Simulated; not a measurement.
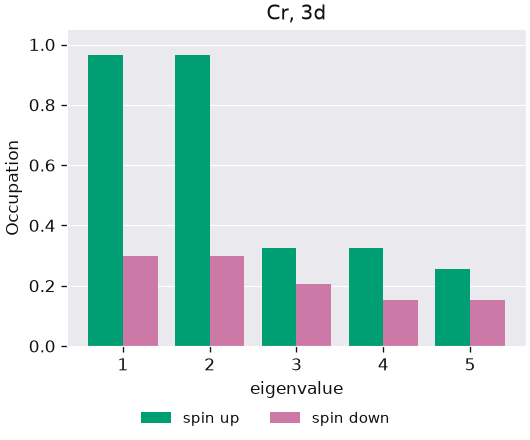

Eigenvalues of the local occupation matrix of the d shell (Löwdin-orthogonalised atomic projectors).

The material is Cs₂CrF₆, space group Fm-3m (No. 225), 9 atoms in the cell, Cs2CrF6 type.

DFT r2SCAN+U+J, scalar-relativistic, plane waves, PAW, U = 3 eV, J = 0.5 eV on Cr d, spin-polarised, 4×4×4 k mesh, 500 eV cutoff.

> How many states of the shell are filled, counting eigenvalues over 0.6?

Counting eigenvalues over 0.6 as filled, Cr has 2 filled d states (d²), 2 up and 0 down; the eigenvalues sum to 3.9. The small eigenvalues come from mixing with neighbours' orbitals.

Start of the run: random orbitals: random, high filling. Such runs often end in metastable states, so this need not be the lowest one. The atoms aren't at rest in this cell (largest force 3.3 eV/Å), so the relaxed material can differ. The shell occupations typed at the start changed during the run. The occupations of the open shells lower the symmetry of the state. The cell is at 9 GPa in this functional.

The run behind this (9 atoms in its input) took 29 s of wall time on 8 threads of Arm Neoverse V2, with a peak memory of 1.8 GiB. Launch command: `dft run input.yaml --threads 8 --pin off --max-ram 12288MiB --backend cpu --events-out ev --progress --plain --runs-dir out`. The host was shared, and the program was a development build.
